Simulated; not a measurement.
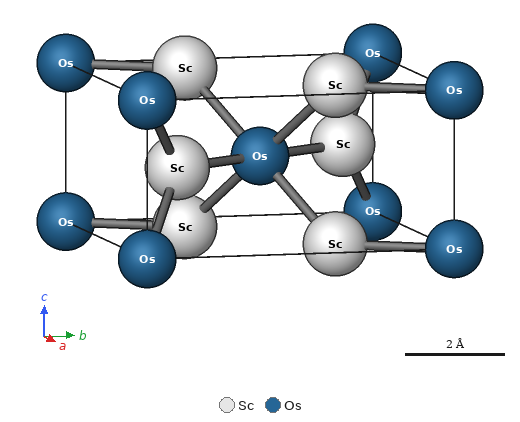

*The starting structure (ball-and-stick view of the cell of the calculation, seen slightly off an axis). An atom can appear more than once, as a periodic image.*

Geometry relaxation, with input and output: Sc2Os (part 1 of 2)

- system: Sc2Os (Pnnm, 6 atoms in the cell)
- method: DFT r2SCAN, scalar-relativistic, plane waves, PAW, no spin polarisation

The structure was made by swapping elements on the sites of another compound; it need not be a known phase. It belongs to a series of runs on one base structure; here: Sb -> Sc on all its sites, cell and atoms relaxed.

### Log
```
Engine: dft, aarch64-unknown-linux-gnu
Pseudopotentials: kind: paw
Pseudopotential: Sc, paw, valence charge 11, recommended cutoff 500 eV (meta_gga), Sc.paw
Pseudopotential: Os, paw, valence charge 16, recommended cutoff 500 eV (meta_gga), Os.paw
Functional definition: r2SCAN
  parameter k0 = 0.174
  parameter k1 = 0.065
  parameter a1 = 4.9479
  exchange = r2scan_x(k0 = k0, k1 = k1, a1 = a1)
  correlation = r2scan_c
Crystal: 6 atoms, lattice volume = 131.942 Å³
Basis set: ecut = 500 eV, 3355 PW (Γ), exchange–correlation on 192×192×96 points (64 copies of the dense FFT grid, shifted against one another)
Bands: 46, of which v1, the nominal top of the filled ones, is band 38 counted from 1 (37 counted from 0)
Symmetry: 8 space group operations
Space group: Pnnm (ITA 58), of the structure as read, at distance tolerance 5.1e-5 Å
k-points: 112 of 432
Non-local potential: Sc, projectors of the file, l = 0: 3, l = 1: 2, l = 2: 3, l = 3: 1
Non-local potential: Os, projectors of the file, l = 0: 3, l = 1: 2, l = 2: 2, l = 3: 1
PAW form: soft (Blöchl's): semilocal exchange-correlation on the pseudo side does not see the compensation charge
PAW frozen core: Sc, regenerated for the run's functional (the file was generated under x = pbe(κ = 0.804, μ = 0.2195149727645171), c = pbe(β = 0.06672455060314922))
PAW frozen core: Os, regenerated for the run's functional (the file was generated under x = pbe(κ = 0.804, μ = 0.2195149727645171), c = pbe(β = 0.06672455060314922))
PAW one-centre angular grid: Sc, 590 points (default); XC on 160 Gauss nodes
PAW one-centre angular grid: Os, 590 points (default); XC on 160 Gauss nodes
Initial density: superposition of atomic densities (neutral atoms: chi_scale 0, normalization atom), corrected by the library's trained network
Initial wavefunctions: pseudopotential atomic-orbital guess
Functional: x = r2scan, c = r2scan; τ floored in thin density (d = 2e-4 eV/Å³)
SCF iter   1: F=—  HF=-31358.700828 eV  |F-HF|=—  |Δ(HF+E_count)|=         —  Δρ=2.66e-2  dr2=1.91e0  dr2_τ=2.37e-1  ethr=1.77e-3  ⟨swp⟩=6.3  Hψ=19247  notcnv=0
preconditioner: auto → Kerker (q_TF=auto, 2.489 Å⁻¹)  [metal: Δε(μ)=0.007 eV  Ē_g=4.144 eV  σ=0.100 eV  W_gap=0.04  n_scr=38 (ndim 8)  ℏωp=17.1 eV  f_vac=0.000  D(μ)=2.44/eV (n_scr^D=8)]
SCF iter   2: F=—  HF=-31358.569943 eV  |F-HF|=—  |Δ(HF+E_count)|=   1.31e-1  Δρ=7.70e-3  dr2=7.73e-2  dr2_τ=1.33e-1  ethr=1.77e-3  ⟨swp⟩=2.7  Hψ=8333  notcnv=0  defer=251
SCF iter   3: F=—  HF=-31358.580695 eV  |F-HF|=—  |Δ(HF+E_count)|=   1.08e-2  Δρ=3.83e-3  dr2=2.26e-2  dr2_τ=8.60e-4  ethr=1.02e-4  ⟨swp⟩=2.0  Hψ=6386  notcnv=0  defer=251
SCF iter   4: F=—  HF=-31358.580802 eV  |F-HF|=—  |Δ(HF+E_count)|=   1.07e-4  Δρ=1.16e-3  dr2=2.42e-3  dr2_τ=2.80e-4  ethr=2.97e-5  ⟨swp⟩=2.0  Hψ=6480  notcnv=0  defer=251
SCF iter   5: F=—  HF=-31358.580830 eV  |F-HF|=—  |Δ(HF+E_count)|=   2.80e-5  Δρ=2.62e-4  dr2=1.35e-4  dr2_τ=5.93e-6  ethr=3.18e-6  ⟨swp⟩=2.0  Hψ=6465  notcnv=0  defer=251
SCF iter   6: F=—  HF=-31358.580861 eV  |F-HF|=—  |Δ(HF+E_count)|=   3.11e-5  Δρ=6.42e-5  dr2=6.75e-6  dr2_τ=1.46e-7  ethr=1.78e-7  ⟨swp⟩=2.0  Hψ=6478  notcnv=0  defer=251
SCF iter   7: F=—  HF=-31358.580859 eV  |F-HF|=—  |Δ(HF+E_count)|=   2.82e-6  Δρ=3.17e-5  dr2=3.30e-6  dr2_τ=1.95e-7  ethr=8.88e-9  ⟨swp⟩=2.2  Hψ=7296  notcnv=0  defer=249
SCF iter   8: F=-31358.580858 eV  HF=-31358.580858 eV  |F-HF|=6.13e-9  |Δ(HF+E_count)|=   2.38e-7  Δρ=4.17e-6  dr2=4.08e-8  dr2_τ=1.84e-9  ethr=1.32e-10  ⟨swp⟩=13.5  Hψ=34241  notcnv=0
SCF 1 converged in 8 iterations: F = -31358.580858 eV  dr2 = 4.08e-8
  greatest PAW one-centre occupation: 1.000 electrons in one spin orbital (limit 2), on the Os atom at site 5 (counted from 0), in its partial waves of l = 0
relax step   1: F+E_penalty+E_count = -31358.58085834 eV  Δ(F+E_penalty+E_count) = +0.000e0 eV  max|allowed force component| = 7.364e-2 eV/Å  Δτ_max = 0.0000 Å  P = +0.150 GPa  Ω = 131.942 Å³  (8 SCF iters, dr2 threshold 1.00e-7 eV, accepted)
Crystal: 6 atoms, lattice volume = 131.733 Å³
Basis set: ecut = 500 eV, 3327 PW (Γ), exchange–correlation on 192×192×96 points (64 copies of the dense FFT grid, shifted against one another)
Initial density: handed on by an earlier stage of this run
Initial wavefunctions: those handed on with the density
iter 1 solved again at ethr=9.09e-6 eV; its pass at ethr=3.10e-3 eV (dr2=6.91e-3 eV) is discarded
SCF iter   1: F=—  HF=-31358.546089 eV  |F-HF|=—  |Δ(HF+E_count)|=         —  Δρ=1.70e-3  dr2=6.58e-3  dr2_τ=6.50e-2  ethr=9.09e-6  ⟨swp⟩=1.6  Hψ=24441  notcnv=0
preconditioner: auto → Kerker (q_TF=auto, 2.489 Å⁻¹)  [metal: Δε(μ)=0.019 eV  Ē_g=3.858 eV  σ=0.100 eV  W_gap=0.11  n_scr=38 (ndim 8)  ℏωp=17.1 eV  f_vac=0.000  D(μ)=2.69/eV (n_scr^D=8)]
SCF iter   2: F=—  HF=-31358.582746 eV  |F-HF|=—  |Δ(HF+E_count)|=   3.67e-2  Δρ=7.65e-4  dr2=4.43e-4  dr2_τ=3.78e-4  ethr=8.66e-6  ⟨swp⟩=2.0  Hψ=9195  notcnv=0
SCF iter   3: F=—  HF=-31358.582851 eV  |F-HF|=—  |Δ(HF+E_count)|=   1.06e-4  Δρ=4.32e-4  dr2=2.17e-4  dr2_τ=1.41e-5  ethr=5.83e-7  ⟨swp⟩=2.4  Hψ=6925  notcnv=0
SCF iter   4: F=—  HF=-31358.582905 eV  |F-HF|=—  |Δ(HF+E_count)|=   5.31e-5  Δρ=9.74e-5  dr2=1.52e-5  dr2_τ=2.63e-6  ethr=2.86e-7  ⟨swp⟩=2.0  Hψ=6726  notcnv=0
SCF iter   5: F=—  HF=-31358.582907 eV  |F-HF|=—  |Δ(HF+E_count)|=   2.17e-6  Δρ=3.12e-5  dr2=1.93e-6  dr2_τ=1.30e-7  ethr=2.00e-8  ⟨swp⟩=2.0  Hψ=6727  notcnv=0
SCF iter   6: F=-31358.582908 eV  HF=-31358.582908 eV  |F-HF|=5.89e-8  |Δ(HF+E_count)|=   8.89e-7  Δρ=1.00e-5  dr2=1.93e-7  dr2_τ=4.65e-9  ethr=7.89e-10  ⟨swp⟩=11.0  Hψ=33855  notcnv=0
SCF 2 converged in 6 iterations: F = -31358.582908 eV  dr2 = 1.93e-7
  greatest PAW one-centre occupation: 1.000 electrons in one spin orbital (limit 2), on the Os atom at site 4 (counted from 0), in its partial waves of l = 0
relax step   2: F+E_penalty+E_count = -31358.58290763 eV  Δ(F+E_penalty+E_count) = -2.049e-3 eV  max|allowed force component| = 1.446e-2 eV/Å  Δτ_max = 0.0157 Å  P = -0.099 GPa  Ω = 131.733 Å³  energy of the carried Pulay correction = +9.819e-5 eV  (6 SCF iters, dr2 threshold 6.00e-7 eV, accepted)
Crystal: 6 atoms, lattice volume = 131.865 Å³
Basis set: ecut = 500 eV, 3351 PW (Γ), exchange–correlation on 192×192×96 points (64 copies of the dense FFT grid, shifted against one another)
iter 1 solved again at ethr=1.28e-6 eV; its pass at ethr=3.10e-3 eV (dr2=9.69e-4 eV) is discarded
SCF iter   1: F=—  HF=-31358.580111 eV  |F-HF|=—  |Δ(HF+E_count)|=         —  Δρ=6.30e-4  dr2=8.96e-4  dr2_τ=5.64e-3  ethr=1.28e-6  ⟨swp⟩=2.8  Hψ=24252  notcnv=0
preconditioner: auto → Kerker (q_TF=auto, 2.489 Å⁻¹)  [metal: Δε(μ)=0.019 eV  Ē_g=3.879 eV  σ=0.100 eV  W_gap=0.11  n_scr=38 (ndim 8)  ℏωp=17.1 eV  f_vac=0.000  D(μ)=2.66/eV (n_scr^D=8)]
SCF iter   2: F=—  HF=-31358.583982 eV  |F-HF|=—  |Δ(HF+E_count)|=   3.87e-3  Δρ=2.64e-4  dr2=4.75e-5  dr2_τ=5.94e-5  ethr=1.18e-6  ⟨swp⟩=2.0  Hψ=9029  notcnv=0
SCF iter   3: F=—  HF=-31358.584000 eV  |F-HF|=—  |Δ(HF+E_count)|=   1.84e-5  Δρ=1.58e-4  dr2=2.37e-5  dr2_τ=1.79e-6  ethr=6.25e-8  ⟨swp⟩=2.0  Hψ=6510  notcnv=0
SCF iter   4: F=—  HF=-31358.584012 eV  |F-HF|=—  |Δ(HF+E_count)|=   1.16e-5  Δρ=5.88e-5  dr2=3.33e-6  dr2_τ=6.09e-7  ethr=3.11e-8  ⟨swp⟩=2.0  Hψ=6704  notcnv=0
SCF iter   5: F=—  HF=-31358.584013 eV  |F-HF|=—  |Δ(HF+E_count)|=   1.14e-6  Δρ=1.58e-5  dr2=3.67e-7  dr2_τ=7.77e-9  ethr=4.38e-9  ⟨swp⟩=2.3  Hψ=7495  notcnv=0
SCF iter   6: F=-31358.584013 eV  HF=-31358.584013 eV  |F-HF|=3.04e-9  |Δ(HF+E_count)|=   1.26e-7  Δρ=3.25e-6  dr2=2.13e-8  dr2_τ=1.14e-9  ethr=4.00e-10  ⟨swp⟩=9.2  Hψ=30640  notcnv=0
SCF 3 converged in 6 iterations: F = -31358.584013 eV  dr2 = 2.13e-8
relax step   3: F+E_penalty+E_count = -31358.58401291 eV  Δ(F+E_penalty+E_count) = -1.105e-3 eV  max|allowed force component| = 4.604e-3 eV/Å  Δτ_max = 0.0040 Å  P = -0.070 GPa  Ω = 131.865 Å³  energy of the carried Pulay correction = +3.635e-5 eV  (6 SCF iters, dr2 threshold 3.04e-7 eV, accepted)
Crystal: 6 atoms, lattice volume = 131.734 Å³
Basis set: ecut = 500 eV, 3343 PW (Γ), exchange–correlation on 192×192×96 points (64 copies of the dense FFT grid, shifted against one another)
iter 1 solved again at ethr=2.71e-8 eV; its pass at ethr=3.10e-3 eV (dr2=2.06e-5 eV) is discarded
SCF iter   1: F=—  HF=-31358.583789 eV  |F-HF|=—  |Δ(HF+E_count)|=         —  Δρ=1.03e-4  dr2=1.77e-5  dr2_τ=4.07e-4  ethr=2.71e-8  ⟨swp⟩=3.0  Hψ=25433  notcnv=0
preconditioner: auto → Kerker (q_TF=auto, 2.489 Å⁻¹)  [metal: Δε(μ)=0.021 eV  Ē_g=3.879 eV  σ=0.100 eV  W_gap=0.12  n_scr=38 (ndim 8)  ℏωp=17.1 eV  f_vac=0.000  D(μ)=2.65/eV (n_scr^D=8)]
SCF iter   2: F=—  HF=-31358.584106 eV  |F-HF|=—  |Δ(HF+E_count)|=   3.17e-4  Δρ=7.09e-5  dr2=6.93e-6  dr2_τ=2.96e-7  ethr=2.33e-8  ⟨swp⟩=2.0  Hψ=9208  notcnv=0
SCF iter   3: F=—  HF=-31358.584106 eV  |F-HF|=—  |Δ(HF+E_count)|=   5.50e-8  Δρ=2.13e-5  dr2=6.66e-7  dr2_τ=1.43e-7  ethr=9.12e-9  ⟨swp⟩=3.0  Hψ=9379  notcnv=0
SCF iter   4: F=—  HF=-31358.584106 eV  |F-HF|=—  |Δ(HF+E_count)|=   7.37e-8  Δρ=1.08e-5  dr2=1.86e-7  dr2_τ=1.29e-8  ethr=8.77e-10  ⟨swp⟩=2.4  Hψ=6802  notcnv=0
SCF iter   5: F=-31358.584106 eV  HF=-31358.584106 eV  |F-HF|=5.95e-9  |Δ(HF+E_count)|=   2.00e-8  Δρ=4.90e-6  dr2=3.05e-8  dr2_τ=3.92e-9  ethr=4.83e-11  ⟨swp⟩=6.1  Hψ=30230  notcnv=0
SCF 4 converged in 5 iterations: F = -31358.584106 eV  dr2 = 3.05e-8
relax step   4: F+E_penalty+E_count = -31358.58410591 eV  Δ(F+E_penalty+E_count) = -9.301e-5 eV  max|allowed force component| = 2.274e-3 eV/Å  Δτ_max = 0.0010 Å  P = +0.048 GPa  Ω = 131.734 Å³  energy of the carried Pulay correction = +9.809e-5 eV  (5 SCF iters, dr2 threshold 3.67e-8 eV, accepted)
Initial wavefunctions: pseudopotential atomic-orbital guess (no wavefunctions were taken with the density)
iter 1 solved again at ethr=6.18e-7 eV; its pass at ethr=3.10e-3 eV (dr2=4.69e-4 eV) is discarded
SCF iter   1: F=—  HF=-31358.583931 eV  |F-HF|=—  |Δ(HF+E_count)|=         —  Δρ=7.26e-5  dr2=1.84e-7  dr2_τ=4.59e-7  ethr=6.18e-7  ⟨swp⟩=3.1  Hψ=30999  notcnv=0
eigensolver tolerance schedule: the retry pair's looser diagonalisation over-reported the residual by 2547.21 of it (diagonalisation noise at 1.03 of the residual, at the tolerance the schedule requests for it); recorded, not acted on — ethr = c·dr2/N_el stays at c = 1.0e-1
preconditioner: auto → Kerker (q_TF=auto, 2.489 Å⁻¹)  [metal: Δε(μ)=0.021 eV  Ē_g=3.878 eV  σ=0.100 eV  W_gap=0.12  n_scr=38 (ndim 8)  ℏωp=17.1 eV  f_vac=0.000  D(μ)=2.65/eV (n_scr^D=8)]
SCF iter   2: F=—  HF=-31358.583983 eV  |F-HF|=—  |Δ(HF+E_count)|=   5.23e-5  Δρ=3.68e-5  dr2=5.38e-8  dr2_τ=4.98e-7  ethr=2.42e-10  ⟨swp⟩=2.7  Hψ=9538  notcnv=0
SCF iter   3: F=—  HF=-31358.584004 eV  |F-HF|=—  |Δ(HF+E_count)|=   2.11e-5  Δρ=4.00e-6  dr2=1.78e-8  dr2_τ=8.08e-9  ethr=7.08e-11  ⟨swp⟩=2.0  Hψ=8114  notcnv=0
SCF iter   4: F=—  HF=-31358.584004 eV  |F-HF|=—  |Δ(HF+E_count)|=   1.05e-7  Δρ=1.09e-6  dr2=1.67e-9  dr2_τ=2.82e-10  ethr=2.34e-11  ⟨swp⟩=2.0  Hψ=6726  notcnv=0
SCF iter   5: F=—  HF=-31358.584004 eV  |F-HF|=—  |Δ(HF+E_count)|=   8.91e-9  Δρ=3.38e-7  dr2=3.15e-10  dr2_τ=5.90e-11  ethr=2.20e-12  ⟨swp⟩=2.0  Hψ=6677  notcnv=0
SCF iter   6: F=-31358.584004 eV  HF=-31358.584004 eV  |F-HF|=4.00e-11  |Δ(HF+E_count)|=  2.44e-10  Δρ=1.34e-7  dr2=2.40e-11  dr2_τ=3.34e-12  ethr=1.00e-12  ⟨swp⟩=7.1  Hψ=22498  notcnv=0
SCF 5 converged in 6 iterations: F = -31358.584004 eV  dr2 = 2.40e-11
relax step   5: F+E_penalty+E_count = -31358.58400441 eV  Δ(F+E_penalty+E_count) = +1.015e-4 eV  max|allowed force component| = 2.267e-3 eV/Å  Δτ_max = 0.0000 Å  P = +0.048 GPa  Ω = 131.734 Å³  stress off target by 5.09e-2 GPa  SCF on the basis re-selected at this cell (its energy is not comparable with the rows above)  (6 SCF iters)
```

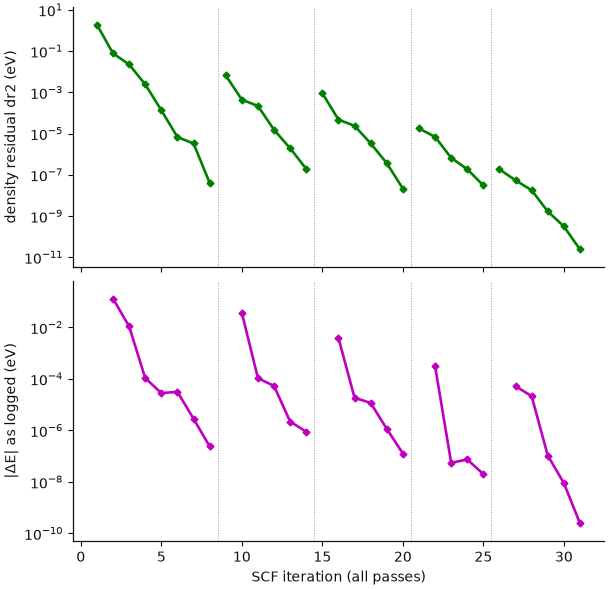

*Convergence of the self-consistent field: density residual dr2 and size of the energy change against the SCF iteration. The dotted lines part the SCF passes of the relaxation: geometry steps, rejected trials and re-solves on a re-selected basis.*

The 5 passes take 5 to 8 iterations each, 31 in all.

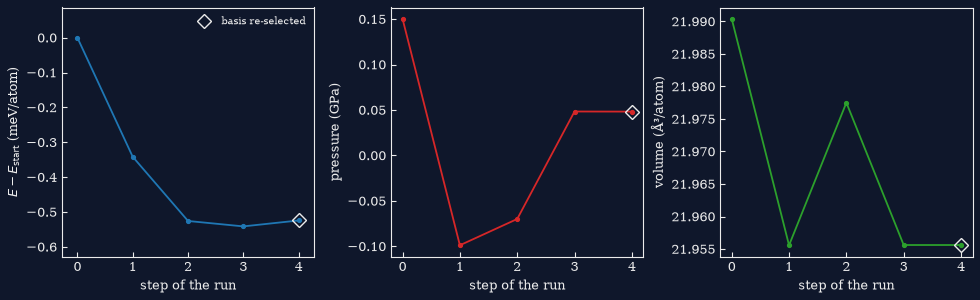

*Progress of the relaxation, step by step (the first geometry is step 0 here and step 1 in the log).*

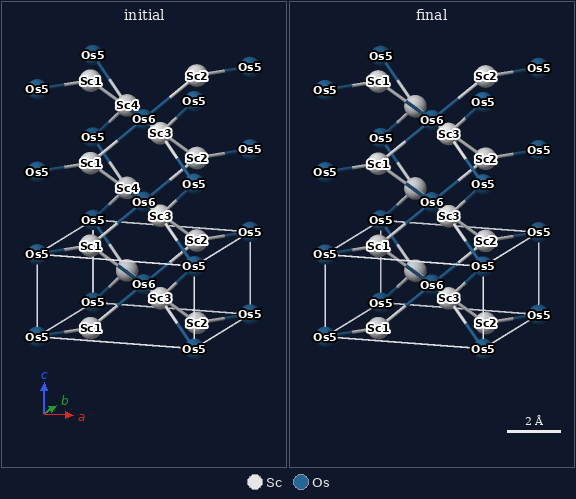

*Before (left) and after (right) the relaxation, at one scale (ball-and-stick view of the cell of the calculation, repeated 1 × 1 × 3, seen slightly off an axis).*

The energy falls by 0.5 meV per atom in 3 geometry steps. Largest force component: 0.074 eV/Å at the start, 0.0023 eV/Å at the end. The pressure goes from 0.15 to 0.05 GPa. The largest moves relative to the cell, 0.011 Å, are those of Sc1, Sc2, Sc3 and Sc4. Os stays in place. Cell: a 6.362 → 6.397 Å (+0.5 %), b 6.422 → 6.398 Å (−0.4 %), c 3.229 → 3.219 Å (−0.3 %). Volume −0.2 %. Among the contacts that change: Sc1–Os6 2.635 → 2.644 Å, Sc1–Os5 2.539 → 2.531 Å. The space group stays Pnnm (No. 58). A last SCF at the same geometry on a re-selected plane-wave basis shifts the energy by +0.0 meV per atom. (Atoms are counted from 1 in the order of the input.)

The r2SCAN cell relaxation behind this (6 atoms in its input) needed 7.3 min (wall time) on one thread of Arm Neoverse V1, with a peak memory of 1 GiB. The command was `dft run input.yaml --threads 1 --pin off --max-ram 2560MiB --backend cpu --events-out ev --progress --plain --runs-dir out`. The host was shared, and the program was a development build.
